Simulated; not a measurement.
# The complex V_Mg-Sb_N in Mg3MoN4 (Pmn2_1) at charge 0

How does the lattice of Mg3MoN4 (Pmn2_1) respond to V_Mg-Sb_N at charge 0, and which states lie at the filling edge? The model is a cell of 32 host atoms with 1 site emptied and Sb put on another atom's site.

Main program and level: unnamed code; plane-wave PAW DFT, PBE; relaxation and single points of a defect supercell.

## (1) Starting point

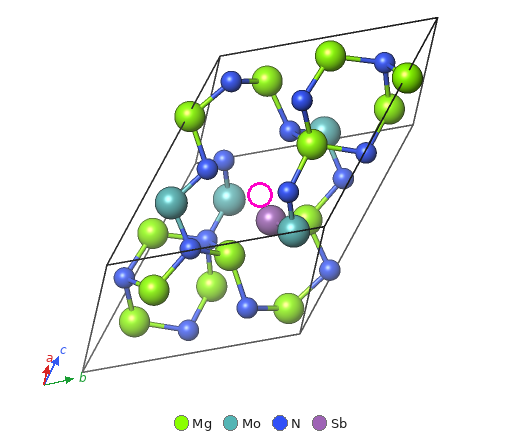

The cell as given, from a free direction (magnesium green, molybdenum teal, nitrogen blue, antimony purple). A ring marks the centre wherever it is empty. Some periodic images of atoms are drawn too.

The cell holds 31 atoms: 11 Mg, 4 Mo, 15 N and 1 Sb. Cell: a = 7.882 Å, b = 8.583 Å, c = 8.944 Å, α = 53.4°, β = 61.0°, γ = 65.6°. It derives from Mg3MoN4 (space group Pmn2_1). Nearest the centre at fractional (0.211, 0.717, 0.283): Sb20 at 1.05 Å, Mo12 at 2.42 Å, Mg3 at 2.58 Å, Mg2 at 2.58 Å, N16 at 2.63 Å, N30 at 2.66 Å, N29 at 2.66 Å, N17 at 2.91 Å.

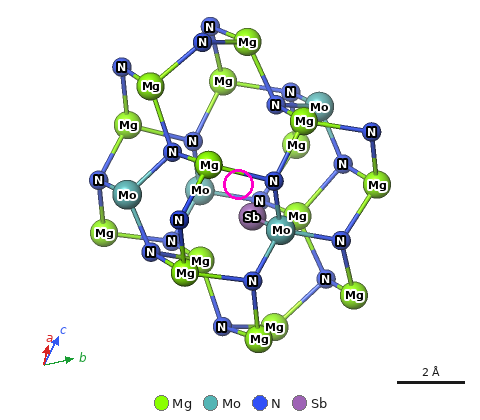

The atoms within 5 Å of the centre. A ring marks the centre wherever it is empty.

Screening for the image-charge correction: ε∞ = (5.29, 5.03, 5.43), ε0 = (10.26, 9.29, 11.73), computed on the host (DFPT, PBE).

The cell's shortest repeat is 7.9 Å.

Spin is on, and the cell's moment is fixed at 2 μB.

## (2) Relaxation, PBE

Random displacements of about 0.08 Å break the site symmetry at the start, so that the relaxation can reach a distorted minimum if there is one. Forces are taken at one point at (¼, ¼, ¼). The moment is locked at 2 μB to get this spin state; other moments, where tried, are runs of their own.

q0_M2.relax/input.yaml

```yaml
crystal:
  lattice:
    - [0.0, 5.85048422, 5.28158748]
    - [6.76552065, 0.0, 5.28158748]
    - [6.76552065, 5.85048422, 0.0]
  atoms:
    - { symbol: Mg, position: [0.3872213, 0.47015477, 0.7821195] }
    - { symbol: Mg, position: [0.8872213, 0.97015477, 0.2821195] }
    - { symbol: Mg, position: [0.13949557, 0.7178805, 0.02984523] }
    - { symbol: Mg, position: [0.63949557, 0.2178805, 0.52984523] }
    - { symbol: Mg, position: [0.47015477, 0.8872213, 0.36050443] }
    - { symbol: Mg, position: [0.97015477, 0.3872213, 0.86050443] }
    - { symbol: Mg, position: [0.2178805, 0.13949557, 0.6127787] }
    - { symbol: Mg, position: [0.7178805, 0.63949557, 0.1127787] }
    - { symbol: Mg, position: [0.75934425, 0.0988978, 0.9011022] }
    - { symbol: Mg, position: [0.0988978, 0.25934425, 0.24065575] }
    - { symbol: Mg, position: [0.5988978, 0.75934425, 0.74065575] }
    - { symbol: Mo, position: [0.33914683, 0.01013484, 0.98986516] }
    - { symbol: Mo, position: [0.83914683, 0.51013484, 0.48986516] }
    - { symbol: Mo, position: [0.01013484, 0.83914683, 0.66085317] }
    - { symbol: Mo, position: [0.51013484, 0.33914683, 0.16085317] }
    - { symbol: "N", position: [0.04511902, 0.41078801, 0.58921199] }
    - { symbol: "N", position: [0.54511902, 0.91078801, 0.08921199] }
    - { symbol: "N", position: [0.41078801, 0.54511902, 0.95488098] }
    - { symbol: "N", position: [0.91078801, 0.04511902, 0.45488098] }
    - { symbol: Sb, position: [0.16230744, 0.83602501, 0.16397499] }
    - { symbol: "N", position: [0.66230744, 0.33602501, 0.66397499] }
    - { symbol: "N", position: [0.33602501, 0.16230744, 0.33769256] }
    - { symbol: "N", position: [0.83602501, 0.66230744, 0.83769256] }
    - { symbol: "N", position: [0.4321649, 0.02438743, 0.74530818] }
    - { symbol: "N", position: [0.9321649, 0.52438743, 0.24530818] }
    - { symbol: "N", position: [0.20186051, 0.25469182, 0.97561257] }
    - { symbol: "N", position: [0.70186051, 0.75469182, 0.47561257] }
    - { symbol: "N", position: [0.02438743, 0.9321649, 0.79813949] }
    - { symbol: "N", position: [0.52438743, 0.4321649, 0.29813949] }
    - { symbol: "N", position: [0.25469182, 0.70186051, 0.5678351] }
    - { symbol: "N", position: [0.75469182, 0.20186051, 0.0678351] }
  host:
    repeats: [1, 1, 1]
    atoms:
      - { symbol: Mg, position: [0.3872213, 0.47015477, 0.7821195] }
      - { symbol: Mg, position: [0.8872213, 0.97015477, 0.2821195] }
      # ... 30 more atoms of the perfect host
basis:
  ecutwfc: 420
  xc_grid: 2
hamiltonian:
  xc: pbe
  pseudopotentials: { kind: paw, paw: { folder: soft_1 } }
kpoints:
  mp_grid: { grid: [1, 1, 1], shift: [0.25, 0.25, 0.25] }
magnetization:
  spin_polarized: true
  initial_magnetization: 2
  spin_locking: { lock_magnetization: hard }
scf:
  occupations: { method: fixed }
  max_iter: 80
output:
  forces: true
  charged_corrections:
    epsilon: [5.29, 5.03, 5.43]
    static_epsilon: [10.26, 9.29, 11.73]
    defect_position: [0.210826, 0.717461, 0.282539]
relax:
  f_tol: 0.02
  max_steps: 80
  random_displacement: { amplitude: 0.08, seed: 88 }
checkpoint:
  write: "../q0_M2.relax.run"
  compress: false
  write_wavefunctions: true
  write_every: 100000
```

Started as:

```sh
dft run input.yaml --threads 4 --pin off --max-ram 15073MiB --backend cpu --events-out ev --progress --plain --runs-dir out
```

Numbers of over 12 decimals in the logs are rounded to 6 here.

The program printed:

```text
[... repeated set-up lines and file paths are left out, and long positions are rounded to six places ...]
Engine: dft, aarch64-unknown-linux-gnu
Pseudopotentials: kind: paw
Pseudopotential: Mg, paw, valence charge 10, recommended cutoff 420 eV (normal), soft_1/Mg.paw
Pseudopotential: Mo, paw, valence charge 14, recommended cutoff 420 eV (normal), soft_1/Mo.paw
Pseudopotential: N, paw, valence charge 5, recommended cutoff 420 eV (normal), soft_1/N.paw
Pseudopotential: Sb, paw, valence charge 15, recommended cutoff 420 eV (normal), soft_1/Sb.paw
Functional definition: PBE
  parameter kappa = 0.804
  parameter beta = 0.066725
  exchange = pbe_x(kappa = kappa, mu = beta*pi^2/3)
  correlation = pbe_c(beta = beta)
Crystal: 31 atoms, lattice volume = 418.107 Å³
Basis set: ecut = 420 eV, 8169 PW (Γ), exchange–correlation on 108×120×120 points (8 copies of the dense FFT grid, shifted against one another)
Bands: 160, of which v1, the nominal top of the filled ones, is band 128 counted from 1 (127 counted from 0)
Symmetry: 1 space group operations
k-points: 1
Non-local potential: Mg, projectors of the file, l = 0: 3, l = 1: 2, l = 2: 1
Non-local potential: Mo, projectors of the file, l = 0: 3, l = 1: 2, l = 2: 2, l = 3: 1
Non-local potential: N, projectors of the file, l = 0: 2, l = 1: 2, l = 2: 1
Non-local potential: Sb, projectors of the file, l = 0: 2, l = 1: 2, l = 2: 2, l = 3: 1
PAW form: soft (Blöchl's): semilocal exchange-correlation on the pseudo side does not see the compensation charge
PAW one-centre angular grid: Mg, 110 points (default); XC on 64 Gauss nodes
PAW one-centre angular grid: Mo, 590 points (default); XC on 64 Gauss nodes
PAW one-centre angular grid: N, 110 points (default); XC on 64 Gauss nodes
PAW one-centre angular grid: Sb, 590 points (default); XC on 64 Gauss nodes
Initial density: superposition of atomic densities (chi_scale 0.1, normalization cell, long waves kept (reshape's long-wave potential 0.20 eV rms))
Starting moments: Σ|m| = 2 μB on 31 of 31 sites
Initial wavefunctions: pseudopotential atomic-orbital guess
Functional: x = pbe(κ = 0.804, μ = 0.219515), c = pbe(β = 0.066725)
SCF iter   1: F=—  HF=-53259.075796 eV  |F-HF|=—  |Δ(HF+E_count)|=         —  Δρ=7.34e-2 (↑7.10e-2 ↓7.34e-2)  dr2=1.36e2  dr2_m=4.14e-1  M=2.000 μB ∫|m|=2.037 μB  β_m=0.30  ethr=3.10e-3  ⟨swp⟩=5.0  Hψ=1004  notcnv=0  defer=56
preconditioner: auto → Resta (q_TF=auto, 2.514 Å⁻¹)  ε∞=4.5  [insulator: Δε(μ)=0.189 eV  Ē_g=10.851 eV  n_scr=120 (ndim 8)  ℏωp=20.4 eV  f_vac=0.001  ε∞_Penn≈4.5]
spin=Collinear: Resta preconditioning applied to the charge; magnetization (m = ρ↑ − ρ↓) channel mixes plain (no charge-response kernel on spin).
SCF iter   2: F=—  HF=-53233.347078 eV  |F-HF|=—  |Δ(HF+E_count)|=    2.57e1  Δρ=3.24e-2 (↑2.86e-2 ↓3.24e-2)  dr2=2.06e1  dr2_m=1.93e-1  M=2.000 μB ∫|m|=2.036 μB  β_m=0.37  ethr=3.10e-3  ⟨swp⟩=3.0  Hψ=592  notcnv=0  defer=59
SCF iter   3: F=—  HF=-53230.479021 eV  |F-HF|=—  |Δ(HF+E_count)|=    2.87e0  Δρ=2.08e-2 (↑1.51e-2 ↓2.08e-2)  dr2=4.52e0  dr2_m=1.33e-1  M=2.000 μB ∫|m|=2.167 μB  β_m=0.43  ethr=3.10e-3  ⟨swp⟩=3.0  Hψ=582  notcnv=0  defer=59
SCF iter   4: F=—  HF=-53230.227345 eV  |F-HF|=—  |Δ(HF+E_count)|=   2.52e-1  Δρ=1.41e-2 (↑9.57e-3 ↓1.41e-2)  dr2=2.22e0  dr2_m=7.85e-2  M=2.000 μB ∫|m|=2.165 μB  β_m=0.49  ethr=1.77e-3  ⟨swp⟩=2.0  Hψ=365  notcnv=0  defer=60
SCF iter   5: F=—  HF=-53230.218951 eV  |F-HF|=—  |Δ(HF+E_count)|=   8.39e-3  Δρ=9.98e-3 (↑5.00e-3 ↓9.98e-3)  dr2=1.38e0  dr2_m=5.14e-2  M=2.000 μB ∫|m|=2.184 μB  β_m=0.44  ethr=8.67e-4  ⟨swp⟩=2.0  Hψ=407  notcnv=0  defer=60
SCF iter   6: F=—  HF=-53230.144551 eV  |F-HF|=—  |Δ(HF+E_count)|=   7.44e-2  Δρ=5.45e-3 (↑1.92e-3 ↓5.45e-3)  dr2=2.90e-1  dr2_m=2.35e-2  M=2.000 μB ∫|m|=2.223 μB  β_m=0.48  ethr=5.38e-4  ⟨swp⟩=2.0  Hψ=322  notcnv=0  defer=60
SCF iter   7: F=—  HF=-53230.147847 eV  |F-HF|=—  |Δ(HF+E_count)|=   3.30e-3  Δρ=2.45e-3 (↑1.13e-3 ↓2.45e-3)  dr2=5.48e-2  dr2_m=5.07e-3  M=2.000 μB ∫|m|=2.216 μB  β_m=0.52  ethr=1.13e-4  ⟨swp⟩=2.0  Hψ=322  notcnv=0  defer=60
SCF iter   8: F=—  HF=-53230.154569 eV  |F-HF|=—  |Δ(HF+E_count)|=   6.72e-3  Δρ=1.12e-3 (↑9.17e-4 ↓1.12e-3)  dr2=2.06e-2  dr2_m=6.74e-4  M=2.000 μB ∫|m|=2.219 μB  β_m=0.50  ethr=2.14e-5  ⟨swp⟩=2.5  Hψ=379  notcnv=0  defer=60
SCF iter   9: F=—  HF=-53230.155884 eV  |F-HF|=—  |Δ(HF+E_count)|=   1.32e-3  Δρ=9.49e-4 (↑3.96e-4 ↓9.49e-4)  dr2=8.73e-3  dr2_m=7.58e-4  M=2.000 μB ∫|m|=2.220 μB  β_m=0.48  ethr=8.05e-6  ⟨swp⟩=2.0  Hψ=389  notcnv=0  defer=60
SCF iter  10: F=—  HF=-53230.157186 eV  |F-HF|=—  |Δ(HF+E_count)|=   1.30e-3  Δρ=2.67e-4 (↑2.25e-4 ↓2.67e-4)  dr2=1.04e-3  dr2_m=3.75e-5  M=2.000 μB ∫|m|=2.219 μB  β_m=0.47  ethr=3.41e-6  ⟨swp⟩=2.0  Hψ=494  notcnv=0  defer=60
SCF iter  11: F=—  HF=-53230.157441 eV  |F-HF|=—  |Δ(HF+E_count)|=   2.54e-4  Δρ=1.30e-4 (↑1.12e-4 ↓1.30e-4)  dr2=1.89e-4  dr2_m=1.35e-5  M=2.000 μB ∫|m|=2.219 μB  β_m=0.58  ethr=4.07e-7  ⟨swp⟩=2.0  Hψ=364  notcnv=0  defer=60
SCF iter  12: F=—  HF=-53230.157605 eV  |F-HF|=—  |Δ(HF+E_count)|=   1.64e-4  Δρ=8.77e-5 (↑6.35e-5 ↓8.77e-5)  dr2=1.04e-4  dr2_m=4.26e-6  M=2.000 μB ∫|m|=2.219 μB  β_m=0.54  ethr=7.39e-8  ⟨swp⟩=2.0  Hψ=379  notcnv=0  defer=60
SCF iter  13: F=—  HF=-53230.157633 eV  |F-HF|=—  |Δ(HF+E_count)|=   2.82e-5  Δρ=3.22e-5 (↑2.18e-5 ↓3.22e-5)  dr2=1.32e-5  dr2_m=6.35e-7  M=2.000 μB ∫|m|=2.218 μB  β_m=0.57  ethr=4.08e-8  ⟨swp⟩=2.0  Hψ=379  notcnv=0  defer=60
SCF iter  14: F=—  HF=-53230.157641 eV  |F-HF|=—  |Δ(HF+E_count)|=   7.31e-6  Δρ=3.43e-5 (↑1.34e-5 ↓3.43e-5)  dr2=1.10e-5  dr2_m=9.81e-7  M=2.000 μB ∫|m|=2.218 μB  β_m=0.62  ethr=3.91e-9  ⟨swp⟩=3.0  Hψ=800  notcnv=0
SCF iter  15: F=-53230.157641 eV  HF=-53230.157642 eV  |F-HF|=3.38e-7  |Δ(HF+E_count)|=   1.06e-6  Δρ=1.01e-5 (↑7.86e-6 ↓1.01e-5)  dr2=1.60e-6  dr2_m=4.27e-8  M=2.000 μB ∫|m|=2.218 μB  ethr=3.91e-9  ⟨swp⟩=3.0  Hψ=686  notcnv=0
SCF 1 converged in 15 iterations: F = -53230.157641 eV  dr2 = 1.60e-6
  greatest PAW one-centre occupation: 1.002 electrons in one spin orbital (limit 2), on the Mo atom at site 11 (counted from 0), in its partial waves of l = 1
relax step   1: F+E_penalty+E_count = -53230.15764124 eV  Δ(F+E_penalty+E_count) = +0.000e0 eV  max|allowed force component| = 4.416e1 eV/Å  Δτ_max = 0.0000 Å  (15 SCF iters, dr2 threshold 1.00e-5 eV, accepted)
[... the SCF cycles and remarks between the steps are left out from here to the last step ...]
[...]
SCF iter   2: F=—  HF=-53250.073511 eV  |F-HF|=—  |Δ(HF+E_count)|=   7.46e-6  Δρ=8.72e-5 (↑7.08e-5 ↓8.72e-5)  dr2=7.18e-5  dr2_m=2.72e-6  M=2.000 μB ∫|m|=2.081 μB  β_m=0.50  ethr=7.73e-8  ⟨swp⟩=1.0  Hψ=344  notcnv=0  defer=48
SCF iter   3: F=—  HF=-53250.074014 eV  |F-HF|=—  |Δ(HF+E_count)|=   5.04e-4  Δρ=3.74e-5 (↑3.74e-5 ↓3.52e-5)  dr2=2.49e-5  dr2_m=6.89e-7  M=2.000 μB ∫|m|=2.081 μB  β_m=0.50  ethr=2.81e-8  ⟨swp⟩=2.0  Hψ=500  notcnv=0  defer=46
SCF iter   4: F=—  HF=-53250.074013 eV  |F-HF|=—  |Δ(HF+E_count)|=   1.86e-6  Δρ=8.92e-6 (↑8.34e-6 ↓8.92e-6)  dr2=1.45e-6  dr2_m=1.94e-8  M=2.000 μB ∫|m|=2.081 μB  β_m=0.51  ethr=9.73e-9  ⟨swp⟩=2.0  Hψ=500  notcnv=0  defer=46
SCF iter   5: F=—  HF=-53250.074013 eV  |F-HF|=—  |Δ(HF+E_count)|=   1.92e-8  Δρ=4.69e-6 (↑4.52e-6 ↓4.69e-6)  dr2=3.27e-7  dr2_m=9.81e-9  M=2.000 μB ∫|m|=2.081 μB  β_m=0.65  ethr=5.66e-10  ⟨swp⟩=2.0  Hψ=371  notcnv=0  defer=46
iter 6 did not close the SCF: its close was put off for a magnetic moment that had not settled (scf_convergence_deferred on its scf_iter line)
SCF iter   6: F=-53250.074013 eV  HF=-53250.074013 eV  |F-HF|=3.40e-8  |Δ(HF+E_count)|=   5.52e-8  Δρ=2.15e-6 (↑2.15e-6 ↓2.04e-6)  dr2=8.18e-8  dr2_m=1.29e-9  M=2.000 μB ∫|m|=2.081 μB  β_m=0.63  ethr=3.91e-11  ⟨swp⟩=4.0  Hψ=978  notcnv=0
SCF iter   7: F=-53250.074013 eV  HF=-53250.074013 eV  |F-HF|=1.51e-9  |Δ(HF+E_count)|=   1.50e-9  Δρ=7.05e-7 (↑6.83e-7 ↓7.05e-7)  dr2=9.75e-9  dr2_m=1.53e-10  M=2.000 μB ∫|m|=2.081 μB  ethr=3.20e-11  ⟨swp⟩=2.0  Hψ=840  notcnv=0
SCF 14 converged in 7 iterations: F = -53250.074013 eV  dr2 = 9.75e-9
relax step  14: F+E_penalty+E_count = -53250.07401258 eV  Δ(F+E_penalty+E_count) = -1.061e-4 eV  max|allowed force component| = 1.171e-2 eV/Å  Δτ_max = 0.0031 Å  (7 SCF iters, accepted)
NSCF: frozen V_eff on 1 k-points
the band table was solved once a step of the walk had ended and its energy, with any forces and stress, was formed, with the checks that follow a solve (1425 applications of the Hamiltonian). They found nothing against the state; [...]
SCF converged after 7 iterations
Stability checked in part: among states of this total moment the steps that led to this state did not find it unstable. No probe was made; neither looks for a lower state of another moment (fixed_total_moment; see scf.lower_state_search)
Magnetization: 2.0000 μB (129.0000 up, 127.0000 down)
Absolute magnetization: 2.0818 μB (∫|ρ↑−ρ↓|, with the PAW one-centre terms)
Spin contamination: 0.0052 ħ² per cell (⟨S²⟩ above its minimum at these occupations)
Per-site moments (μB) at R_I (Å): [(0.00596585, 0.834591), (0.013938, 0.850272), (0.012793, 0.850019), [... 28 left out ...]
Free energy (F): -53250.074013 eV
Harris-Foulkes:  -53250.074013 eV  (|F-HF|=1.51e-9)
Internal energy: -53250.074013 eV  (E = F + TS)
E sigma→0 (E₀):  -53250.074013 eV
Fermi energy:    9.404260 (↑ 9.404260, ↓ 8.657792) eV
--- Per-component energies (eV) ---
  E_band       = -4466.909005
  E_kinetic    = 4554.952279
  E_local      = -27330.486611  (includes V_loc(G=0)·N_el)
  E_nonlocal   = 3644.993528
  E_hartree    = 9453.322959
  E_xc         = -1992.840538
  E_vxc        = -2482.021095  (∫ρ·V_xc dr)
  E_paw        = -22611.404235  (= ΣΔE_a)
  E_vpaw       = -1761.006099  (= ΣTr[D̂ρ^β])
  E_aug_tail   = 0.012468  (compensation charges beyond the density's cutoff)
  E_ewald      = -18968.623864
  E_smearing   = -0.000000  (= −TS)
  E_closure    = 0.000000  (closes the sum)
  Σ components = -53250.074013   (vs F -53250.074013, Δ=0.00e0)
--- Forces (eV/Å), atoms counted from 1 ---
  atom   1  Mg    -0.00126233    -0.00221448     0.00122432
  atom   2  Mg    -0.00013381    -0.00080636    -0.00040947
  atom   3  Mg     0.00000984    -0.00129349    -0.00011346
  atom   4  Mg     0.00074573    -0.00120792     0.00155258
  atom   5  Mg    -0.00069898     0.00033220     0.00119620
  atom   6  Mg     0.00094605     0.00082799    -0.00117133
  atom   7  Mg    -0.00128545     0.00050166    -0.00183805
  atom   8  Mg    -0.00013960     0.00023009     0.00241399
  atom   9  Mg    -0.00031198    -0.00438681    -0.00579241
  atom  10  Mg     0.00109227    -0.00023803     0.00088640
  atom  11  Mg    -0.00133123    -0.00004974     0.00166529
  atom  12  Mo    -0.00049053    -0.01170873     0.00164631
  atom  13  Mo    -0.00054347     0.00626578     0.00321519
  atom  14  Mo    -0.00016911    -0.00123799     0.00072256
  atom  15  Mo    -0.00475423    -0.00416672    -0.00169083
  atom  16  N      0.00041446    -0.00443747     0.00397482
  atom  17  N      0.00099116     0.01031719     0.00259495
  atom  18  N     -0.00118454     0.00347823    -0.00058209
  atom  19  N      0.00048179     0.00129236     0.00034791
  atom  20  Sb    -0.00264741     0.00423747    -0.00131206
  atom  21  N     -0.00022633     0.00296754    -0.00929186
  atom  22  N      0.00118883    -0.00060593     0.00290434
  atom  23  N     -0.00071357    -0.00057358     0.00056828
  atom  24  N      0.00169181     0.00195805    -0.00267748
  atom  25  N     -0.00115458     0.00154172    -0.00166338
  atom  26  N     -0.00164660     0.00191767    -0.00204630
  atom  27  N      0.00132439     0.00082958    -0.00107145
  atom  28  N      0.00062541    -0.00214882     0.00183946
  atom  29  N      0.00639522     0.00038537     0.00140272
  atom  30  N      0.00168488     0.00003486    -0.00046183
  atom  31  N      0.00111081    -0.00207116     0.00197267
  max |Σ_I F_I| component: 2.95e-5 eV/Å
--- Band table (eV) ---
  k-point 0 ↑: bands = ["-66.0722", "-66.0320", "-65.6836", "-65.6745", [... 152 left out ...] "15.1813", "15.2963", "15.5478", "15.6248"]
  k-point 0 ↓: bands = ["-66.0591", "-66.0173", "-65.6819", "-65.6729", [... 152 left out ...] "15.2414", "15.3973", "15.6347", "15.7299"]
--- Relaxed structure (14 steps of the walk, 14 accepted, 0 SCFs on fresh bases) ---
  F+E_penalty+E_count = -53250.07401258 eV   max|allowed force component| = 1.171e-2 eV/Å
  atoms:
    - { symbol: Mg, position: [0.373832, 0.476444, 0.773391] }
    - { symbol: Mg, position: [0.876393, 0.980504, 0.281529] }
    - { symbol: Mg, position: [0.141606, 0.716815, 0.017250] }
    - { symbol: Mg, position: [0.623879, 0.223833, 0.523268] }
    - { symbol: Mg, position: [0.480112, 0.902409, 0.343855] }
    - { symbol: Mg, position: [0.964822, 0.382505, 0.865510] }
    - { symbol: Mg, position: [0.212340, 0.135248, 0.615071] }
    - { symbol: Mg, position: [0.729107, 0.655736, 0.096042] }
    - { symbol: Mg, position: [0.775924, 0.133926, 0.865070] }
    - { symbol: Mg, position: [0.094442, 0.262801, 0.239167] }
    - { symbol: Mg, position: [0.599148, 0.759741, 0.735693] }
    - { symbol: Mo, position: [0.357829, 0.018485, 0.981155] }
    - { symbol: Mo, position: [0.827947, 0.509619, 0.489382] }
    - { symbol: Mo, position: [0.006412, 0.843537, 0.653378] }
    - { symbol: Mo, position: [0.505617, 0.346419, 0.154327] }
    - { symbol: N, position: [-0.006009, 0.363340, 0.637340] }
    - { symbol: N, position: [0.568787, 0.936314, 0.063295] }
    - { symbol: N, position: [0.413305, 0.547971, 0.942433] }
    - { symbol: N, position: [0.902768, 0.054095, 0.451978] }
    - { symbol: Sb, position: [0.244288, 0.674872, 0.321155] }
    - { symbol: N, position: [0.638062, 0.352804, 0.644769] }
    - { symbol: N, position: [0.331303, 0.170541, 0.335289] }
    - { symbol: N, position: [0.838738, 0.661349, 0.829539] }
    - { symbol: N, position: [0.423391, 0.017649, 0.747811] }
    - { symbol: N, position: [0.935746, 0.528200, 0.239022] }
    - { symbol: N, position: [0.192949, 0.254735, 0.979467] }
    - { symbol: N, position: [0.703183, 0.759961, 0.471240] }
    - { symbol: N, position: [0.021841, 0.927801, 0.794814] }
    - { symbol: N, position: [0.527728, 0.452816, 0.278953] }
    - { symbol: N, position: [0.257492, 0.718137, 0.546632] }
    - { symbol: N, position: [0.745144, 0.203216, 0.070535] }
```

It took 83 s on 4 threads of Arm Neoverse V1, shared host; peak memory 1.1 GiB.

[end of part 1 of 2]

[Logs are printed without paths, hosts, clocks, repeated set-up lines and the standing remarks that a program may print on its own settings, such as how far it seeks lower states.]

[Hosts, paths, dates, database ids (printed as entryN), source tags and the programs' standing remarks are cut or masked in the printed files.]

[A defect's name tells the site on which it was built; relaxed atoms can leave that site.]

[For some hosts the program warned that the k-mesh of the response run may be too coarse for force constants and the static dielectric constant; such warnings are not shown here.]
